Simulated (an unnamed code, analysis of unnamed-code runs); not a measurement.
# Charge state +1 of Al_i (7-fold void) in Al2ZnS4 (Fd-3m)

Aim: the structure, spin and electronic states of Al_i (7-fold void) in Al2ZnS4 (Fd-3m) with charge +1. The model is a cell of 56 host atoms with 1 Al put in.

Program: the unnamed code. Level of theory: plane-wave PAW DFT, PBEsol; relaxation and single points of a defect supercell at fixed charge in a uniform background. Results are calculated unless marked as measured.

## (1) Starting point

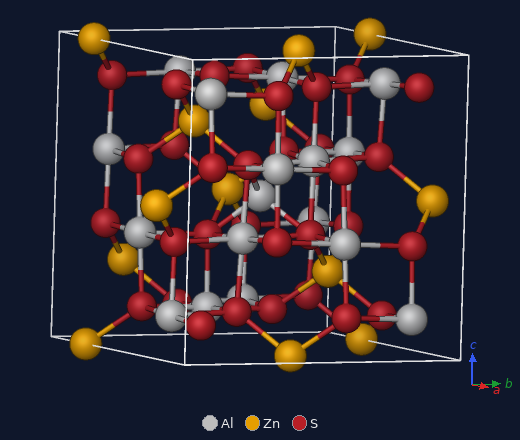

The cell as given, slightly off an axis (aluminium light grey, zinc orange, sulfur red). Some periodic images of atoms are drawn too.

The cell holds 57 atoms: 17 Al, 8 Zn and 32 S. Cell: a = 9.974 Å, b = 9.974 Å, c = 9.974 Å, α = 90.0°, β = 90.0°, γ = 90.0°. It derives from Al2ZnS4 (space group Fd-3m). Nearest the centre at fractional (0.491, 0.250, 0.250): Al57 at 0.00 Å, S25 at 2.17 Å, S33 at 2.17 Å, S47 at 2.17 Å, S43 at 2.17 Å, Al15 at 2.21 Å, Al11 at 2.21 Å, Zn17 at 2.40 Å. The cell carries charge +1.

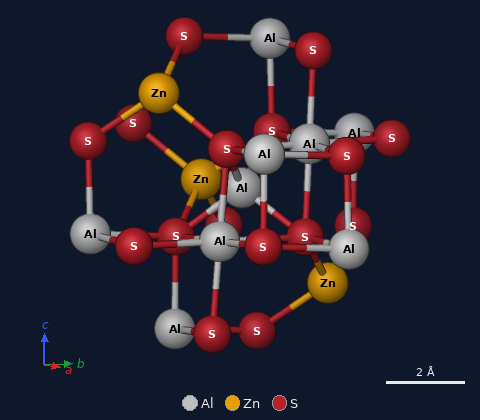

The atoms within 5 Å of the centre.

Screening for the image-charge correction: ε∞ = 6.54, ε0 = 11.03, from a response run on this crystal (DFPT, PBEsol) at that run's own cell.

The cell's shortest repeat is 10.0 Å.

## (2) Relaxation, PBEsol

Each atom starts 0.05 Å or so off its site in a random direction: a symmetric start keeps its symmetry, and would miss off-centre moves and Jahn–Teller distortions. Forces are taken at the zone centre alone. The cell holds 1 electron fewer than the neutral one, with a uniform background that keeps it neutral on the whole.

Contents of qp1.relax_smeared/input.yaml:

```yaml
crystal:
  lattice:
    - [9.97351626, 0.0, 0.0]
    - [0.0, 9.97351626, 0.0]
    - [0.0, 0.0, 9.97351626]
  atoms:
    - { symbol: Al, position: [0.375, 0.375, 0.625] }
    - { symbol: Al, position: [0.375, 0.875, 0.125] }
    - { symbol: Al, position: [0.875, 0.375, 0.125] }
    - { symbol: Al, position: [0.875, 0.875, 0.625] }
    - { symbol: Al, position: [0.375, 0.125, 0.875] }
    - { symbol: Al, position: [0.375, 0.625, 0.375] }
    - { symbol: Al, position: [0.875, 0.125, 0.375] }
    - { symbol: Al, position: [0.875, 0.625, 0.875] }
    - { symbol: Al, position: [0.125, 0.125, 0.625] }
    - { symbol: Al, position: [0.125, 0.625, 0.125] }
    - { symbol: Al, position: [0.625, 0.125, 0.125] }
    - { symbol: Al, position: [0.625, 0.625, 0.625] }
    - { symbol: Al, position: [0.125, 0.375, 0.875] }
    - { symbol: Al, position: [0.125, 0.875, 0.375] }
    - { symbol: Al, position: [0.625, 0.375, 0.375] }
    - { symbol: Al, position: [0.625, 0.875, 0.875] }
    - { symbol: Zn, position: [0.25, 0.25, 0.25] }
    - { symbol: Zn, position: [0.25, 0.75, 0.75] }
    - { symbol: Zn, position: [0.75, 0.25, 0.75] }
    - { symbol: Zn, position: [0.75, 0.75, 0.25] }
    - { symbol: Zn, position: [0.0, 0.0, 0.0] }
    - { symbol: Zn, position: [0.0, 0.5, 0.5] }
    - { symbol: Zn, position: [0.5, 0.0, 0.5] }
    - { symbol: Zn, position: [0.5, 0.5, 0.0] }
    - { symbol: S, position: [0.38407402, 0.11592598, 0.11592598] }
    - { symbol: S, position: [0.38407402, 0.61592598, 0.61592598] }
    - { symbol: S, position: [0.88407402, 0.11592598, 0.61592598] }
    - { symbol: S, position: [0.88407402, 0.61592598, 0.11592598] }
    - { symbol: S, position: [0.36592598, 0.36592598, 0.86592598] }
    - { symbol: S, position: [0.36592598, 0.86592598, 0.36592598] }
    - { symbol: S, position: [0.86592598, 0.36592598, 0.36592598] }
    - { symbol: S, position: [0.86592598, 0.86592598, 0.86592598] }
    - { symbol: S, position: [0.38407402, 0.38407402, 0.38407402] }
    - { symbol: S, position: [0.38407402, 0.88407402, 0.88407402] }
    - { symbol: S, position: [0.88407402, 0.38407402, 0.88407402] }
    - { symbol: S, position: [0.88407402, 0.88407402, 0.38407402] }
    - { symbol: S, position: [0.36592598, 0.13407402, 0.63407402] }
    - { symbol: S, position: [0.36592598, 0.63407402, 0.13407402] }
    - { symbol: S, position: [0.86592598, 0.13407402, 0.13407402] }
    - { symbol: S, position: [0.86592598, 0.63407402, 0.63407402] }
    - { symbol: S, position: [0.13407402, 0.36592598, 0.63407402] }
    - { symbol: S, position: [0.13407402, 0.86592598, 0.13407402] }
    - { symbol: S, position: [0.63407402, 0.36592598, 0.13407402] }
    - { symbol: S, position: [0.63407402, 0.86592598, 0.63407402] }
    - { symbol: S, position: [0.13407402, 0.13407402, 0.86592598] }
    - { symbol: S, position: [0.13407402, 0.63407402, 0.36592598] }
    - { symbol: S, position: [0.63407402, 0.13407402, 0.36592598] }
    - { symbol: S, position: [0.63407402, 0.63407402, 0.86592598] }
    - { symbol: S, position: [0.11592598, 0.38407402, 0.11592598] }
    - { symbol: S, position: [0.11592598, 0.88407402, 0.61592598] }
    - { symbol: S, position: [0.61592598, 0.38407402, 0.61592598] }
    - { symbol: S, position: [0.61592598, 0.88407402, 0.11592598] }
    - { symbol: S, position: [0.11592598, 0.11592598, 0.38407402] }
    - { symbol: S, position: [0.11592598, 0.61592598, 0.88407402] }
    - { symbol: S, position: [0.61592598, 0.11592598, 0.88407402] }
    - { symbol: S, position: [0.61592598, 0.61592598, 0.38407402] }
  supercell: [1, 1, 1]
  defects: [{ interstitial: { symbol: Al, position: [0.490625, 0.25, 0.25] } }]
total_charge: 1
basis:
  ecutwfc: 420
  xc_grid: 2
hamiltonian:
  xc: pbesol
  pseudopotentials: { kind: paw, paw: { folder: soft_1 }, xc_functional: pbe }
kpoints:
  mp_grid: { grid: [1, 1, 1] }
scf:
  occupations: { method: fermi_dirac, width: 0.01 }
  max_iter: 80
output:
  forces: true
  charged_corrections: { epsilon: 6.54, static_epsilon: 11.03 }
relax:
  f_tol: 0.01
  max_steps: 80
  random_displacement: { amplitude: 0.05, seed: 8543 }
checkpoint:
  write: "../qp1.relax_smeared.run"
  compress: false
  write_wavefunctions: true
  write_every: 100000
```

Run with:

```console
$ dft run input.yaml --threads 4 --pin off --max-ram 7536MiB --backend cpu --events-out ev --progress --plain --runs-dir out
```

Numbers of over 12 decimals in the logs are rounded to 6 here.

Output:

```text
[... repeated set-up lines and file paths are left out, and long positions are rounded to six places ...]
Engine: dft, aarch64-unknown-linux-gnu
Pseudopotentials: kind: paw
Pseudopotential: Al, paw, valence charge 3, recommended cutoff 420 eV (normal), soft_1/Al.paw
Pseudopotential: Zn, paw, valence charge 12, recommended cutoff 420 eV (normal), soft_1/Zn.paw
Pseudopotential: S, paw, valence charge 6, recommended cutoff 420 eV (normal), soft_1/S.paw
Functional definition: PBEsol
  exchange = pbesol_x
  correlation = pbesol_c
Crystal: 57 atoms, lattice volume = 992.076 Å³
Basis set: ecut = 420 eV, 19381 PW (Γ), exchange–correlation on 144×144×144 points (8 copies of the dense FFT grid, shifted against one another)
Bands: 226, of which v1, the nominal top of the filled ones, is band 169 counted from 1 (168 counted from 0)
Symmetry: 1 space group operations
k-points: 1
Non-local potential: Al, projectors of the file, l = 0: 2, l = 1: 2, l = 2: 1
Non-local potential: Zn, projectors of the file, l = 0: 2, l = 1: 2, l = 2: 3, l = 3: 1
Non-local potential: S, projectors of the file, l = 0: 2, l = 1: 2, l = 2: 1
PAW form: soft (Blöchl's): semilocal exchange-correlation on the pseudo side does not see the compensation charge
PAW frozen core: Al, regenerated for the run's functional, and the local potential with it (the file was generated under x = pbe(κ = 0.804, μ = 0.219515), c = pbe(β = 0.066725))
PAW frozen core: Zn, regenerated for the run's functional, and the local potential with it (the file was generated under x = pbe(κ = 0.804, μ = 0.219515), c = pbe(β = 0.066725))
PAW frozen core: S, regenerated for the run's functional, and the local potential with it (the file was generated under x = pbe(κ = 0.804, μ = 0.219515), c = pbe(β = 0.066725))
PAW one-centre angular grid: Al, 110 points (default); XC on 64 Gauss nodes
PAW one-centre angular grid: Zn, 590 points (default); XC on 64 Gauss nodes
PAW one-centre angular grid: S, 110 points (default); XC on 64 Gauss nodes
Initial density: superposition of atomic densities (chi_scale 0.1, normalization cell, long waves kept (reshape's long-wave potential 0.13 eV rms))
Initial wavefunctions: pseudopotential atomic-orbital guess
Functional: x = pbesol(κ = 0.804, μ = 0.123457), c = pbesol(β = 0.046)
SCF iter   1: F=—  HF=-63547.916088 eV  |F-HF|=—  |Δ(HF+E_count)|=         —  Δρ=5.60e-2  dr2=2.37e1  ethr=3.10e-3  ⟨swp⟩=9.0  Hψ=1258  notcnv=0  defer=26
preconditioner: auto → Resta (q_TF=auto, 2.280 Å⁻¹)  ε∞=4.8  [insulator: Δε(μ)=0.105 eV  Ē_g=11.182 eV  σ=0.010 eV  W_gap=0.99  n_scr=202 (ndim 8)  ℏωp=21.7 eV  f_vac=0.000  D(μ)=2.13/eV (n_scr^D=0)  ε∞_Penn≈4.8]
SCF iter   2: F=—  HF=-63541.633612 eV  |F-HF|=—  |Δ(HF+E_count)|=    6.28e0  Δρ=2.05e-2  dr2=3.95e0  ethr=3.10e-3  ⟨swp⟩=3.0  Hψ=409  notcnv=0  defer=50
SCF iter   3: F=—  HF=-63540.484056 eV  |F-HF|=—  |Δ(HF+E_count)|=    1.15e0  Δρ=1.24e-2  dr2=1.37e0  ethr=1.17e-3  ⟨swp⟩=2.0  Hψ=320  notcnv=0  defer=50
SCF iter   4: F=—  HF=-63540.218011 eV  |F-HF|=—  |Δ(HF+E_count)|=   2.66e-1  Δρ=5.32e-3  dr2=2.20e-1  ethr=4.05e-4  ⟨swp⟩=3.0  Hψ=404  notcnv=0  defer=50
SCF iter   5: F=—  HF=-63540.211723 eV  |F-HF|=—  |Δ(HF+E_count)|=   6.29e-3  Δρ=1.74e-3  dr2=2.14e-2  ethr=6.52e-5  ⟨swp⟩=4.0  Hψ=326  notcnv=0  defer=50
SCF iter   6: F=—  HF=-63540.211360 eV  |F-HF|=—  |Δ(HF+E_count)|=   3.63e-4  Δρ=8.73e-4  dr2=5.67e-3  ethr=6.32e-6  ⟨swp⟩=2.0  Hψ=403  notcnv=0  defer=51
SCF iter   7: F=—  HF=-63540.211520 eV  |F-HF|=—  |Δ(HF+E_count)|=   1.60e-4  Δρ=3.91e-4  dr2=1.42e-3  ethr=1.68e-6  ⟨swp⟩=2.0  Hψ=318  notcnv=0  defer=51
SCF iter   8: F=—  HF=-63540.212721 eV  |F-HF|=—  |Δ(HF+E_count)|=   1.20e-3  Δρ=1.09e-4  dr2=1.42e-4  ethr=4.19e-7  ⟨swp⟩=2.0  Hψ=312  notcnv=0  defer=51
SCF iter   9: F=—  HF=-63540.212764 eV  |F-HF|=—  |Δ(HF+E_count)|=   4.30e-5  Δρ=8.26e-5  dr2=8.76e-5  ethr=4.19e-8  ⟨swp⟩=2.0  Hψ=313  notcnv=0  defer=51
SCF iter  10: F=—  HF=-63540.212763 eV  |F-HF|=—  |Δ(HF+E_count)|=   1.63e-6  Δρ=2.11e-5  dr2=5.43e-6  ethr=2.59e-8  ⟨swp⟩=2.0  Hψ=312  notcnv=0  defer=51
SCF iter  11: F=-63540.212764 eV  HF=-63540.212764 eV  |F-HF|=2.58e-7  |Δ(HF+E_count)|=   1.18e-6  Δρ=6.56e-6  dr2=6.12e-7  ethr=7.40e-10  ⟨swp⟩=5.0  Hψ=750  notcnv=0
SCF 1 converged in 11 iterations: F = -63540.212764 eV  dr2 = 6.12e-7
  greatest PAW one-centre occupation: 0.985 electrons in one spin orbital (limit 2), on the Zn atom at site 16 (counted from 0), in its partial waves of l = 2
relax step   1: F+E_penalty+E_count = -63540.21276363 eV  Δ(F+E_penalty+E_count) = +0.000e0 eV  max|allowed force component| = 3.913e0 eV/Å  Δτ_max = 0.0000 Å  (11 SCF iters, dr2 threshold 2.50e-6 eV, accepted)
[... the SCF cycles and remarks between the steps are left out from here to the last step ...]
relax step   2: F+E_penalty+E_count = -63542.83126329 eV  Δ(F+E_penalty+E_count) = -2.618e0 eV  max|allowed force component| = 1.792e0 eV/Å  Δτ_max = 0.1681 Å  (6 SCF iters, dr2 threshold 1.00e-4 eV, accepted)
relax step   3: F+E_penalty+E_count = -63543.72407846 eV  Δ(F+E_penalty+E_count) = -8.928e-1 eV  max|allowed force component| = 4.867e-1 eV/Å  Δτ_max = 0.1734 Å  (6 SCF iters, dr2 threshold 1.00e-4 eV, accepted)
relax step   4: F+E_penalty+E_count = -63543.87832270 eV  Δ(F+E_penalty+E_count) = -1.542e-1 eV  max|allowed force component| = 3.150e-1 eV/Å  Δτ_max = 0.1261 Å  (6 SCF iters, dr2 threshold 1.75e-5 eV, accepted)
relax step   5: F+E_penalty+E_count = -63543.93400207 eV  Δ(F+E_penalty+E_count) = -5.568e-2 eV  max|allowed force component| = 4.186e-1 eV/Å  Δτ_max = 0.0868 Å  (6 SCF iters, dr2 threshold 7.32e-6 eV, accepted)
relax step   6: F+E_penalty+E_count = -63543.98026046 eV  Δ(F+E_penalty+E_count) = -4.626e-2 eV  max|allowed force component| = 3.841e-1 eV/Å  Δτ_max = 0.2000 Å  (6 SCF iters, dr2 threshold 7.34e-5 eV, accepted)
relax step   7: F+E_penalty+E_count = -63544.05272281 eV  Δ(F+E_penalty+E_count) = -7.246e-2 eV  max|allowed force component| = 4.027e-1 eV/Å  Δτ_max = 0.0656 Å  (5 SCF iters, dr2 threshold 1.00e-4 eV, accepted)
relax step   8: F+E_penalty+E_count = -63544.16015739 eV  Δ(F+E_penalty+E_count) = -1.074e-1 eV  max|allowed force component| = 2.980e-1 eV/Å  Δτ_max = 0.1950 Å  (6 SCF iters, dr2 threshold 1.00e-4 eV, accepted)
relax step   9: F+E_penalty+E_count = -63544.22443088 eV  Δ(F+E_penalty+E_count) = -6.427e-2 eV  max|allowed force component| = 3.407e-1 eV/Å  Δτ_max = 0.0930 Å  (5 SCF iters, dr2 threshold 4.86e-5 eV, accepted)
relax step  10: F+E_penalty+E_count = -63544.26192706 eV  Δ(F+E_penalty+E_count) = -3.750e-2 eV  max|allowed force component| = 4.212e-1 eV/Å  Δτ_max = 0.1949 Å  (6 SCF iters, dr2 threshold 6.36e-5 eV, accepted)
relax step  11: F+E_penalty+E_count = -63544.30653143 eV  Δ(F+E_penalty+E_count) = -4.460e-2 eV  max|allowed force component| = 6.323e-1 eV/Å  Δτ_max = 0.2000 Å  (6 SCF iters, dr2 threshold 1.00e-4 eV, accepted)
relax step  12: F+E_penalty+E_count = -63544.35493235 eV  Δ(F+E_penalty+E_count) = -4.840e-2 eV  max|allowed force component| = 8.750e-2 eV/Å  Δτ_max = 0.0909 Å  (5 SCF iters, dr2 threshold 1.00e-4 eV, accepted)
relax step  13: F+E_penalty+E_count = -63544.35938352 eV  Δ(F+E_penalty+E_count) = -4.451e-3 eV  max|allowed force component| = 1.435e-1 eV/Å  Δτ_max = 0.2000 Å  (7 SCF iters, dr2 threshold 4.79e-7 eV, accepted)
relax step  14: F+E_penalty+E_count = -63544.37830690 eV  Δ(F+E_penalty+E_count) = -1.892e-2 eV  max|allowed force component| = 6.743e-2 eV/Å  Δτ_max = 0.1268 Å  (7 SCF iters, dr2 threshold 1.29e-6 eV, accepted)
relax step  15: F+E_penalty+E_count = -63544.35779115 eV  Δ(F+E_penalty+E_count) = +2.052e-2 eV  max|allowed force component| = 2.292e-1 eV/Å  Δτ_max = 0.1980 Å  (7 SCF iters, dr2 threshold 1.00e-6 eV, rejected (line search))
relax step  16: F+E_penalty+E_count = -63544.38158149 eV  Δ(F+E_penalty+E_count) = -3.275e-3 eV  max|allowed force component| = 3.307e-2 eV/Å  Δτ_max = 0.0450 Å  (9 SCF iters, accepted)
relax step  17: F+E_penalty+E_count = -63544.38251153 eV  Δ(F+E_penalty+E_count) = -9.300e-4 eV  max|allowed force component| = 4.090e-3 eV/Å  Δτ_max = 0.0279 Å  (6 SCF iters, dr2 threshold 2.41e-7 eV, accepted)
relax step  18: F+E_penalty+E_count = -63544.38251153 eV  Δ(F+E_penalty+E_count) = -6.017e-9 eV  max|allowed force component| = 4.098e-3 eV/Å  Δτ_max = 0.0000 Å  (3 SCF iters, accepted)
relax step  19: F+E_penalty+E_count = -63544.38242959 eV  Δ(F+E_penalty+E_count) = +8.194e-5 eV  max|allowed force component| = 1.415e-2 eV/Å  Δτ_max = 0.0223 Å  (6 SCF iters, rejected (line search))
SCF iter   1: F=—  HF=-63544.381635 eV  |F-HF|=—  |Δ(HF+E_count)|=         —  Δρ=2.33e-4  dr2=4.66e-4  ethr=1.39e-6  ⟨swp⟩=6.0  Hψ=635  notcnv=0  defer=50
SCF iter   2: F=—  HF=-63544.381546 eV  |F-HF|=—  |Δ(HF+E_count)|=   8.95e-5  Δρ=1.32e-4  dr2=1.45e-4  ethr=1.38e-7  ⟨swp⟩=2.0  Hψ=352  notcnv=0  defer=50
SCF iter   3: F=—  HF=-63544.381512 eV  |F-HF|=—  |Δ(HF+E_count)|=   3.40e-5  Δρ=1.47e-5  dr2=2.42e-6  ethr=4.29e-8  ⟨swp⟩=2.0  Hψ=339  notcnv=0  defer=50
SCF iter   4: F=—  HF=-63544.382549 eV  |F-HF|=—  |Δ(HF+E_count)|=   1.04e-3  Δρ=1.34e-5  dr2=1.02e-6  ethr=7.16e-10  ⟨swp⟩=3.0  Hψ=346  notcnv=0  defer=50
SCF iter   5: F=—  HF=-63544.382548 eV  |F-HF|=—  |Δ(HF+E_count)|=   3.77e-7  Δρ=5.23e-6  dr2=1.56e-7  ethr=3.01e-10  ⟨swp⟩=2.0  Hψ=313  notcnv=0  defer=50
SCF iter   6: F=-63544.382548 eV  HF=-63544.382548 eV  |F-HF|=1.05e-9  |Δ(HF+E_count)|=   5.34e-8  Δρ=1.11e-6  dr2=1.22e-8  ethr=2.96e-11  ⟨swp⟩=5.0  Hψ=724  notcnv=0
SCF 20 converged in 6 iterations: F = -63544.382548 eV  dr2 = 1.22e-8
relax step  20: F+E_penalty+E_count = -63544.38254818 eV  Δ(F+E_penalty+E_count) = -3.665e-5 eV  max|allowed force component| = 5.074e-3 eV/Å  Δτ_max = 0.0109 Å  (6 SCF iters, accepted)
NSCF: frozen V_eff on 1 k-points
the band table was solved once a step of the walk had ended and its energy, with any forces and stress, was formed, with the checks that follow a solve (1104 applications of the Hamiltonian). They found nothing against the state; [...]
SCF converged after 6 iterations
Free energy (F): -63544.382548 eV
Harris-Foulkes:  -63544.382548 eV  (|F-HF|=1.05e-9)
Internal energy: -63544.382548 eV  (E = F + TS)
E sigma→0 (E₀):  -63544.382548 eV
Fermi energy:    8.124085 eV
--- Per-component energies (eV) ---
  E_band       = 363.807546
  E_kinetic    = 5032.952675
  E_local      = -22235.211303  (includes V_loc(G=0)·N_el)
  E_nonlocal   = 7829.000479
  E_hartree    = 8527.186537
  E_xc         = -4107.259151
  E_vxc        = -3596.860928  (∫ρ·V_xc dr)
  E_paw        = -41593.092222  (= ΣΔE_a)
  E_vpaw       = -3720.442682  (= ΣTr[D̂ρ^β])
  E_aug_tail   = -0.002016  (compensation charges beyond the density's cutoff)
  E_ewald      = -17006.644139
  E_core_change = 8.686591  (= ΣΔE_core)
  E_smearing   = -0.000000  (= −TS)
  E_closure    = -0.000000  (closes the sum)
  E_deformation_potential = 13.631682  (in the stress; not in F)
  Σ components = -63544.382548   (vs F -63544.382548, Δ=0.00e0)
--- Forces (eV/Å), atoms counted from 1 ---
  atom   1  Al     0.00041957    -0.00119779     0.00249532
  atom   2  Al    -0.00047664     0.00063665     0.00030647
  [... 8 atoms left out ...]
  atom  11  Al     0.00250945    -0.00261191    -0.00125406
  [... 3 atoms left out ...]
  atom  15  Al    -0.00098926     0.00040314    -0.00036338
  [... 1 atom left out ...]
  atom  17  Zn    -0.00014773    -0.00109900    -0.00086365
  [... 5 atoms left out ...]
  atom  23  Zn     0.00025640    -0.00035526    -0.00081500
  atom  24  Zn     0.00008503    -0.00163603    -0.00120778
  atom  25  S     -0.00115105     0.00340442     0.00242716
  [... 7 atoms left out ...]
  atom  33  S     -0.00232992     0.00184215     0.00185432
  [... 9 atoms left out ...]
  atom  43  S      0.00146564    -0.00199007     0.00028367
  [... 3 atoms left out ...]
  atom  47  S      0.00178960     0.00007858    -0.00215008
  [... 9 atoms left out ...]
  atom  57  Al    -0.00161574     0.00144737     0.00161950
  max |Σ_I F_I| component: 4.33e-5 eV/Å
--- Charged-cell corrections in eV (Makov–Payne, q = +1.000 e, ε = 11.030) ---
  F (periodic)     = -63544.382548  (uncorrected; the corrections below are reported, never added to it)
  E_corr1          = +0.185696  (monopole, q²α_M/2εL)
  F Makov-Payne    = -63544.196852  (F + E_corr1; no measured alignment; for a localised charge, not one spread in a band: unchecked)
  no potential alignment in this run, which stands beside a crystal: run the host's input off dft write-host-input, and read the two finished runs by dft place-levels (neither reads a slab, a wire or a sheet, whose cell leaves a vacuum)
--- Band table (eV) ---
  k-point 0: bands = ["-7.5752", "-6.8329", "-6.8213", "-6.7718", [... 218 left out ...] "13.5980", "13.6316", "13.6794", "13.7239"]
--- Relaxed structure (20 steps of the walk, 18 accepted, 0 SCFs on fresh bases) ---
  F+E_penalty+E_count = -63544.38254818 eV   max|allowed force component| = 5.074e-3 eV/Å
  atoms:
    - { symbol: Al, position: [0.370628, 0.378429, 0.628023] }
    - { symbol: Al, position: [0.370374, 0.873179, 0.127923] }
    [... 8 atoms left out ...]
    - { symbol: Al, position: [0.698837, 0.063194, 0.063711] }
    [... 3 atoms left out ...]
    - { symbol: Al, position: [0.630486, 0.390890, 0.391444] }
    [... 1 atom left out ...]
    - { symbol: Zn, position: [0.230260, 0.260297, 0.260836] }
    [... 5 atoms left out ...]
    - { symbol: Zn, position: [0.491896, -0.000966, 0.510313] }
    - { symbol: Zn, position: [0.491906, 0.509786, -0.000418] }
    - { symbol: S, position: [0.347271, 0.117319, 0.117872] }
    [... 7 atoms left out ...]
    - { symbol: S, position: [0.383130, 0.385674, 0.386212] }
    [... 9 atoms left out ...]
    - { symbol: S, position: [0.631576, 0.396849, 0.147233] }
    [... 3 atoms left out ...]
    - { symbol: S, position: [0.631574, 0.146696, 0.397391] }
    [... 9 atoms left out ...]
    - { symbol: Al, position: [0.545493, 0.190966, 0.191504] }
```

The job ended after 78 s (4 threads of Arm Neoverse V2, shared host; peak memory 1 GiB).

[end of part 1 of 2]

[Logs are printed without paths, hosts, clocks, repeated set-up lines and the standing remarks that a program may print on its own settings, such as how far it seeks lower states.]

[Hosts, paths, dates, database ids (printed as entryN), source tags and the programs' standing remarks are cut or masked in the printed files.]

[A defect's name tells the site on which it was built; relaxed atoms can leave that site.]

[For some hosts the program warned that the k-mesh of the response run may be too coarse for force constants and the static dielectric constant; such warnings are not shown here.]
